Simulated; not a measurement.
# WS₂: the dielectric function

Tungstenite (WS₂), space group P6₃/mmc (No. 194); a = 3.153 Å and c = 12.323 Å. The run used r²SCAN, for independent particles, on a mesh of 12 × 12 × 3 k-points with the bands interpolated in between, with Gaussian lines of 0.17 eV full width.

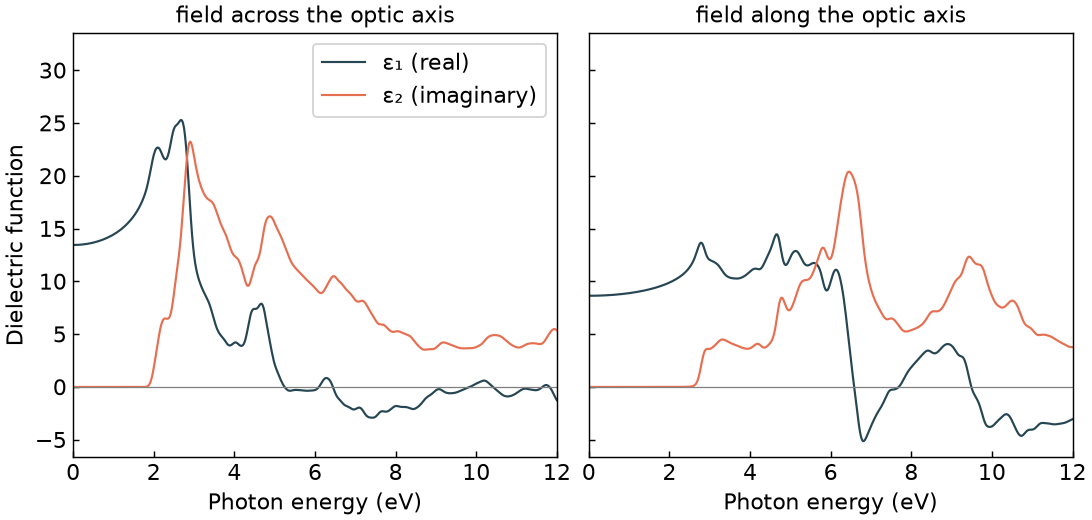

The curve of ε₁ starts from ε∞ = 13.45 with the field across the optic axis, which gives a refractive index of 3.67 for light well below the gap. ε₂ is largest at 2.9 eV, where it reaches 23.2, with further clear peaks at 4.9 and 6.5 eV. With the field along the optic axis, ε₁ starts from 8.64 (an index of 2.94). ε₂ is largest at 6.5 eV, where it reaches 20.4, with a further clear peak at 9.4 eV. ε₁ first turns negative at 6.6 eV. The smallest vertical gap is 1.97 eV; what little ε₂ shows below it comes from the line width.

Excitons are missing, so measured absorption is stronger near its onset. Local fields are left out too. The smallest gap of all, 1.09 eV, is indirect; the weak absorption that sets in there needs phonons and is missing here. Two errors of the gap work against each other: r²SCAN as a rule makes it too small, and leaving out spin–orbit coupling, which is sizeable for W, as a rule makes it too large.

Unless a measurement is named, the values are calculated.

Cost of the run (SCF, optical response and bands, r2SCAN, WS2, 6 atoms, k-mesh 8×8×2, cutoff 500 eV, dense mesh 12×12×3): 53 s of wall time on 4 threads of Intel Xeon Platinum 8124M at 3.00GHz (Skylake/Cascade Lake), shared host.
